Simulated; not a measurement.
## Geometry relaxation of EuCu$_{3}$Pd$_{2}$ (part 1 of 3)

System: EuCu$_{3}$Pd$_{2}$ (6 atoms in the cell).
Method: DFT PBEsol, scalar-relativistic, plane waves, PAW, spin-polarised.

The structure derives from a Materials Project entry. Figures and captions count atoms from 1; the log counts them from 0 in places.

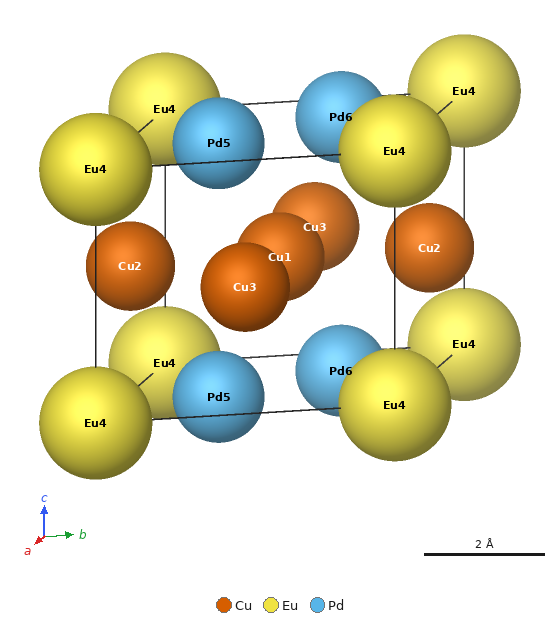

The input geometry (spheres-only view of the cell of the calculation, seen slightly off an axis; atoms are numbered from 1 in the order of the input). An atom can appear more than once, as a periodic image.

### Results in brief

| quantity | value |
| --- | --- |
| outcome | converged |
| space group (tolerance 0.01 Å) | P6/mmm (191) |
| electrons treated | 110 |
| free energy | −42246.1491 eV |
| Fermi energy | 16.292 eV |
| gap on the k-point mesh | none (metallic) |
| net moment of the cell | 6.73 μB |
| integrated absolute moment | 6.90 μB |
| pressure | 0.02 GPa |
| final volume | 95.45 Å³ |
| largest force (length of the vector) at the end | under 0.001 eV/Å |
| final cell | a = 5.112 Å, b = 5.112 Å, c = 4.218 Å, α = 90.00°, β = 90.00°, γ = 120.00° |
| hardware | 8 threads of Arm Neoverse V1, 24 GiB of memory available, shared host |
| wall time | 80 s (CPU time 10 min) |
| peak memory | 1.1 GiB |

### Remarks

The electronic state found may not be the lowest one.

### Input
```yaml
crystal:
  lattice:
    - [5.22545058, 0.0, 0.0]
    - [-2.61272529, 4.52537295, 0.0]
    - [0.0, 0.0, 4.31745927]
  atoms:
    - { symbol: Cu, position: [0.5, 0.5, 0.5] }
    - { symbol: Cu, position: [0.5, 0.0, 0.5] }
    - { symbol: Cu, position: [0.0, 0.5, 0.5] }
    - { symbol: Eu, position: [0.0, 0.0, 0.0], spin: 7.24 }
    - { symbol: Pd, position: [0.6666666667, 0.3333333333, 0.0] }
    - { symbol: Pd, position: [0.3333333333, 0.6666666667, 0.0] }
basis:
  ecutwfc: 420
kpoints:
  mp_grid: { grid: [9, 9, 8] }
hamiltonian:
  xc: pbesol
scf:
  occupations: { method: gaussian, width: 0.05 }
  lower_state_search: "off"
output:
  forces: true
  stress: true
  eigenvalues: true
  populations: true
  hubbard: { sites: [{ species: Eu, l: f }] }
  write_density: true
  write_potential: true
  elf: true
  volumetric_format: npy
magnetization:
  spin_polarized: true
relax:
  adjacent_minimum: "off"
  f_tol: 0.005
  max_steps: 80
  cell: { stress_tol: 0.05 }
```

Run as:
```bash
dft run input.yaml --threads 8 --pin off --max-ram 14336MiB --backend cpu --events-out ev --progress --plain --runs-dir out
```

### The program's output
```
Eu: projections on atomic orbitals take those of the free atom [Kr 4d10] 4f7 5s2 5p6 5d0 6s2, of charge +0.00 (hamiltonian.pseudopotentials.projection_atoms); the dataset's partial waves leave at most 1.0e-3 of an orbital's norm unspanned inside its sphere
Engine: dft, aarch64-unknown-linux-gnu
Pseudopotentials: kind: paw
Pseudopotential: Cu, paw, valence charge 19, recommended cutoff 420 eV (normal), Cu.paw
Pseudopotential: Eu, paw, valence charge 17, recommended cutoff 420 eV (normal), Eu.paw
Pseudopotential: Pd, paw, valence charge 18, recommended cutoff 420 eV (normal), Pd.paw
Functional definition: PBEsol
  exchange = pbesol_x
  correlation = pbesol_c
Crystal: 6 atoms, lattice volume = 102.095 Å³
Basis set: ecut = 420 eV, 2001 PW (Γ), exchange–correlation on 72×72×60 points (8 copies of the dense FFT grid, shifted against one another)
Bands: 71, of which v1, the nominal top of the filled ones, is band 55 counted from 1 (54 counted from 0)
Symmetry: 24 space group operations
Space group: P6/mmm (ITA 191), of the structure as read, at distance tolerance 4.7e-5 Å
Magnetic group: BNS 191.233 (UNI 1463), of the structure as read, at distance tolerance 4.7e-5 Å
k-points: 60 of 648
Non-local potential: Cu, projectors of the file, l = 0: 3, l = 1: 2, l = 2: 3, l = 3: 1
Non-local potential: Eu, projectors of the file, l = 0: 3, l = 1: 2, l = 2: 2, l = 3: 3
Non-local potential: Pd, projectors of the file, l = 0: 2, l = 1: 2, l = 2: 2, l = 3: 1
PAW form: soft (Blöchl's): semilocal exchange-correlation on the pseudo side does not see the compensation charge
PAW frozen core: Cu, regenerated for the run's functional, and the local potential with it (the file was generated under x = pbe(κ = 0.804, μ = 0.2195149727645171), c = pbe(β = 0.06672455060314922))
PAW frozen core: Eu, regenerated for the run's functional, and the local potential with it (the file was generated under x = pbe(κ = 0.804, μ = 0.2195149727645171), c = pbe(β = 0.06672455060314922))
PAW frozen core: Pd, regenerated for the run's functional, and the local potential with it (the file was generated under x = pbe(κ = 0.804, μ = 0.2195149727645171), c = pbe(β = 0.06672455060314922))
PAW one-centre angular grid: Cu, 590 points (default); XC on 64 Gauss nodes
PAW one-centre angular grid: Eu, 590 points (default); XC on 64 Gauss nodes
PAW one-centre angular grid: Pd, 590 points (default); XC on 64 Gauss nodes
Initial density: superposition of atomic densities (chi_scale 0.1, normalization cell)
Starting moments: Σ|m| = 7.24 μB on 1 of 6 sites
Initial wavefunctions: pseudopotential atomic-orbital guess
Functional: x = pbesol(κ = 0.804, μ = 0.12345679012345678), c = pbesol(β = 0.046)
SCF iter   1: F=—  HF=-42256.501042 eV  |F-HF|=—  |Δ(HF+E_count)|=         —  Δρ=4.12e-1 (↑2.90e-1 ↓4.12e-1)  dr2=5.86e2  dr2_m=8.82e0  M=2.719 μB ∫|m|=2.778 μB  β_m=0.30  ethr=3.10e-3  ⟨swp⟩=5.6  Hψ=28404  notcnv=0  defer=39
preconditioner: auto → Kerker (q_TF=auto, 2.762 Å⁻¹)  [metal: Δε(μ)=0.003 eV  Ē_g=7.299 eV  σ=0.050 eV  W_gap=0.03  n_scr=26 (ndim 8)  ℏωp=30.3 eV  f_vac=0.000  D(μ)=23.67/eV (n_scr^D=464)]
spin=Collinear: Kerker preconditioning applied to the charge; magnetization (m = ρ↑ − ρ↓) channel mixes plain (no charge-response kernel on spin).
SCF iter   2: F=—  HF=-42343.075829 eV  |F-HF|=—  |Δ(HF+E_count)|=    8.66e1  Δρ=4.89e-1 (↑4.89e-1 ↓2.58e-1)  dr2=5.74e2  dr2_m=1.56e1  M=0.386 μB ∫|m|=0.528 μB  β_m=0.30  ethr=3.10e-3  ⟨swp⟩=5.7  Hψ=24127  notcnv=0  defer=949
SCF iter   3: F=—  HF=-42262.138263 eV  |F-HF|=—  |Δ(HF+E_count)|=    8.09e1  Δρ=3.94e-1 (↑3.94e-1 ↓2.33e-1)  dr2=4.13e2  dr2_m=7.35e0  M=0.404 μB ∫|m|=0.535 μB  β_m=0.30  ethr=3.10e-3  ⟨swp⟩=4.2  Hψ=19410  notcnv=0  defer=924
SCF iter   4: F=—  HF=-44352.178268 eV  |F-HF|=—  |Δ(HF+E_count)|=    2.09e3  Δρ=1.24e0 (↑1.20e0 ↓1.24e0)  dr2=7.06e3  dr2_m=1.33e0  M=0.051 μB ∫|m|=0.253 μB  β_m=0.30  ethr=3.10e-3  ⟨swp⟩=15.4  Hψ=86065  notcnv=1  defer=969
SCF iter   5: F=—  HF=-42643.200890 eV  |F-HF|=—  |Δ(HF+E_count)|=    1.71e3  Δρ=6.84e-1 (↑6.67e-1 ↓6.84e-1)  dr2=2.55e3  dr2_m=2.43e-1  M=0.467 μB ∫|m|=0.519 μB  β_m=0.30  ethr=3.10e-3  ⟨swp⟩=13.5  Hψ=56601  notcnv=1  defer=989
SCF iter   6: F=—  HF=-42508.699275 eV  |F-HF|=—  |Δ(HF+E_count)|=    1.35e2  Δρ=5.91e-1 (↑5.85e-1 ↓5.91e-1)  dr2=1.56e3  dr2_m=6.13e-2  M=0.239 μB ∫|m|=0.417 μB  β_m=0.30  ethr=3.10e-3  ⟨swp⟩=8.0  Hψ=29046  notcnv=1  defer=1010
SCF iter   7: F=—  HF=-42240.130603 eV  |F-HF|=—  |Δ(HF+E_count)|=    2.69e2  Δρ=3.58e-1 (↑3.58e-1 ↓2.16e-1)  dr2=1.86e1  dr2_m=7.65e1  M=6.468 μB ∫|m|=6.470 μB  β_m=1.00  ethr=3.10e-3  ⟨swp⟩=10.8  Hψ=33450  notcnv=0  defer=1077
SCF iter   8: F=—  HF=-42232.047270 eV  |F-HF|=—  |Δ(HF+E_count)|=    8.08e0  Δρ=1.04e-1 (↑1.04e-1 ↓5.27e-2)  dr2=2.60e0  dr2_m=5.65e0  M=7.070 μB ∫|m|=7.118 μB  β_m=1.00  ethr=3.10e-3  ⟨swp⟩=6.2  Hψ=21248  notcnv=0  defer=889
SCF iter   9: F=—  HF=-42234.423991 eV  |F-HF|=—  |Δ(HF+E_count)|=    2.38e0  Δρ=4.74e-2 (↑4.74e-2 ↓9.23e-3)  dr2=2.77e0  dr2_m=4.91e-1  M=7.131 μB ∫|m|=7.247 μB  β_m=0.30  ethr=2.36e-3  ⟨swp⟩=4.2  Hψ=15354  notcnv=0  defer=897
Mixer restart at iter 9: flushing history
spin-set hold released at iteration 9 (site moments contracting): the magnetisation degrees of freedom join the quasi-Newton model from the next iteration; the mixer history was flushed
SCF iter  10: F=—  HF=-42240.597233 eV  |F-HF|=—  |Δ(HF+E_count)|=    6.17e0  Δρ=1.79e-2 (↑1.79e-2 ↓1.03e-2)  dr2=2.31e-1  dr2_m=1.20e-1  M=6.681 μB ∫|m|=6.823 μB  β_m=0.43  ethr=2.36e-3  ⟨swp⟩=5.9  Hψ=16258  notcnv=0  defer=908
SCF iter  11: F=—  HF=-42246.087877 eV  |F-HF|=—  |Δ(HF+E_count)|=    5.49e0  Δρ=5.53e-2 (↑5.53e-2 ↓2.04e-2)  dr2=4.74e0  dr2_m=4.63e-1  M=7.100 μB ∫|m|=7.211 μB  β_m=0.43  ethr=2.10e-4  ⟨swp⟩=7.4  Hψ=25494  notcnv=0  defer=945
SCF iter  12: F=—  HF=-42246.110932 eV  |F-HF|=—  |Δ(HF+E_count)|=   2.31e-2  Δρ=2.88e-2 (↑2.88e-2 ↓6.42e-3)  dr2=1.21e0  dr2_m=1.37e-1  M=7.041 μB ∫|m|=7.147 μB  β_m=0.39  ethr=2.10e-4  ⟨swp⟩=7.7  Hψ=22450  notcnv=0  defer=992
SCF iter  13: F=—  HF=-42246.016709 eV  |F-HF|=—  |Δ(HF+E_count)|=   9.42e-2  Δρ=1.59e-2 (↑1.59e-2 ↓5.23e-3)  dr2=4.76e-1  dr2_m=3.36e-2  M=6.960 μB ∫|m|=7.076 μB  β_m=0.51  ethr=2.10e-4  ⟨swp⟩=5.0  Hψ=13846  notcnv=0  defer=959
SCF iter  14: F=—  HF=-42246.009065 eV  |F-HF|=—  |Δ(HF+E_count)|=   7.64e-3  Δρ=2.56e-2 (↑2.56e-2 ↓4.60e-3)  dr2=5.74e-1  dr2_m=1.87e-1  M=6.584 μB ∫|m|=6.716 μB  β_m=0.75  ethr=2.10e-4  ⟨swp⟩=6.0  Hψ=15471  notcnv=0  defer=991
SCF iter  15: F=—  HF=-42246.007630 eV  |F-HF|=—  |Δ(HF+E_count)|=   1.44e-3  Δρ=1.82e-2 (↑1.82e-2 ↓2.82e-3)  dr2=2.98e-1  dr2_m=8.55e-2  M=6.621 μB ∫|m|=6.771 μB  β_m=0.61  ethr=2.10e-4  ⟨swp⟩=3.9  Hψ=11891  notcnv=0  defer=921
SCF iter  16: F=—  HF=-42245.996904 eV  |F-HF|=—  |Δ(HF+E_count)|=   1.07e-2  Δρ=1.08e-2 (↑1.08e-2 ↓1.77e-3)  dr2=1.16e-1  dr2_m=3.15e-2  M=6.673 μB ∫|m|=6.825 μB  β_m=0.80  ethr=2.10e-4  ⟨swp⟩=2.9  Hψ=8999  notcnv=0  defer=874
SCF iter  17: F=—  HF=-42245.993059 eV  |F-HF|=—  |Δ(HF+E_count)|=   3.84e-3  Δρ=2.46e-3 (↑2.46e-3 ↓4.43e-4)  dr2=6.42e-3  dr2_m=1.57e-3  M=6.737 μB ∫|m|=6.896 μB  β_m=0.80  ethr=1.06e-4  ⟨swp⟩=3.4  Hψ=9512  notcnv=0  defer=894
SCF iter  18: F=—  HF=-42245.992593 eV  |F-HF|=—  |Δ(HF+E_count)|=   4.66e-4  Δρ=8.61e-4 (↑8.61e-4 ↓2.64e-4)  dr2=1.06e-3  dr2_m=1.48e-4  M=6.760 μB ∫|m|=6.924 μB  β_m=0.88  ethr=5.84e-6  ⟨swp⟩=2.7  Hψ=9834  notcnv=0  defer=871
SCF iter  19: F=—  HF=-42245.992663 eV  |F-HF|=—  |Δ(HF+E_count)|=   7.01e-5  Δρ=1.85e-3 (↑1.85e-3 ↓2.68e-4)  dr2=4.15e-3  dr2_m=7.58e-4  M=6.769 μB ∫|m|=6.938 μB  β_m=0.68  ethr=9.64e-7  ⟨swp⟩=2.5  Hψ=11895  notcnv=0  defer=855  recentre
SCF iter  20: F=—  HF=-42245.992490 eV  |F-HF|=—  |Δ(HF+E_count)|=   1.73e-4  Δρ=6.68e-4 (↑6.68e-4 ↓1.08e-4)  dr2=4.60e-4  dr2_m=9.67e-5  M=6.750 μB ∫|m|=6.916 μB  β_m=0.84  ethr=9.64e-7  ⟨swp⟩=2.4  Hψ=9574  notcnv=0  defer=852
SCF iter  21: F=—  HF=-42245.992461 eV  |F-HF|=—  |Δ(HF+E_count)|=   2.83e-5  Δρ=3.12e-4 (↑3.12e-4 ↓1.07e-4)  dr2=1.31e-4  dr2_m=2.04e-5  M=6.752 μB ∫|m|=6.918 μB  β_m=0.71  ethr=4.18e-7  ⟨swp⟩=1.5  Hψ=9058  notcnv=0  defer=850
SCF iter  22: F=—  HF=-42245.992462 eV  |F-HF|=—  |Δ(HF+E_count)|=   4.22e-7  Δρ=1.16e-4 (↑1.16e-4 ↓1.06e-4)  dr2=3.44e-5  dr2_m=1.58e-7  M=6.754 μB ∫|m|=6.921 μB  β_m=0.50  ethr=1.19e-7  ⟨swp⟩=2.1  Hψ=11567  notcnv=0  defer=850
SCF iter  23: F=—  HF=-42245.992461 eV  |F-HF|=—  |Δ(HF+E_count)|=   3.81e-7  Δρ=2.25e-5 (↑2.25e-5 ↓1.43e-5)  dr2=9.83e-7  dr2_m=5.50e-8  M=6.754 μB ∫|m|=6.921 μB  β_m=0.74  ethr=3.13e-8  ⟨swp⟩=2.2  Hψ=11741  notcnv=0  defer=851
SCF iter  24: F=—  HF=-42245.992461 eV  |F-HF|=—  |Δ(HF+E_count)|=   1.54e-7  Δρ=1.10e-5 (↑1.10e-5 ↓6.17e-6)  dr2=1.89e-7  dr2_m=1.64e-8  M=6.754 μB ∫|m|=6.921 μB  β_m=0.69  ethr=8.94e-10  ⟨swp⟩=3.0  Hψ=13116  notcnv=0  defer=851
iter 25 did not close the SCF: its close was put off until two iterations running show no level that it waits for move by more than its bar (scf_convergence_deferred on its scf_iter line)
SCF iter  25: F=-42245.992461 eV  HF=-42245.992461 eV  |F-HF|=2.16e-8  |Δ(HF+E_count)|=   1.86e-8  Δρ=4.19e-6 (↑4.19e-6 ↓1.50e-6)  dr2=2.16e-8  dr2_m=4.13e-9  M=6.754 μB ∫|m|=6.921 μB  β_m=0.81  ethr=9.09e-11  ⟨swp⟩=23.9  Hψ=87465  notcnv=0
iter 26 did not close the SCF: its close was put off until two iterations running show no level that it waits for move by more than its bar (scf_convergence_deferred on its scf_iter line)
SCF iter  26: F=-42245.992461 eV  HF=-42245.992461 eV  |F-HF|=2.79e-9  |Δ(HF+E_count)|=   1.02e-9  Δρ=1.33e-6 (↑1.33e-6 ↓3.99e-7)  dr2=2.65e-9  dr2_m=3.58e-10  M=6.754 μB ∫|m|=6.921 μB  β_m=0.89  ethr=1.96e-11  ⟨swp⟩=6.0  Hψ=44681  notcnv=0
SCF iter  27: F=-42245.992461 eV  HF=-42245.992461 eV  |F-HF|=4.06e-9  |Δ(HF+E_count)|=  1.02e-10  Δρ=1.83e-6 (↑1.83e-6 ↓2.42e-7)  dr2=3.78e-9  dr2_m=7.60e-10  M=6.754 μB ∫|m|=6.921 μB  ethr=2.41e-12  ⟨swp⟩=5.4  Hψ=39597  notcnv=0
SCF 1 converged in 27 iterations: F = -42245.992461 eV  dr2 = 3.78e-9
  greatest PAW one-centre occupation: 1.000 electrons in one spin orbital (limit 2), on the Eu atom at site 3 (counted from 0), in its partial waves of l = 0
relax step   1: F+E_penalty+E_count = -42245.99246115 eV  Δ(F+E_penalty+E_count) = +0.000e0 eV  max|allowed force component| = 2.776e-17 eV/Å  Δτ_max = 0.0000 Å  P = -7.054 GPa  Ω = 102.095 Å³  (27 SCF iters, dr2 threshold 1.00e-7 eV, accepted)
Crystal: 6 atoms, lattice volume = 94.716 Å³
Basis set: ecut = 420 eV, 1845 PW (Γ), exchange–correlation on 72×72×60 points (8 copies of the dense FFT grid, shifted against one another)
Initial density: handed on by an earlier stage of this run
Starting moments: Σ|m| = 7.24 μB on 1 of 6 sites; this step starts from the density that it was given
Initial wavefunctions: those handed on with the density
iter 1 solved again at ethr=1.16e-3 eV; its pass at ethr=3.10e-3 eV (dr2=1.28e0 eV) is discarded
```
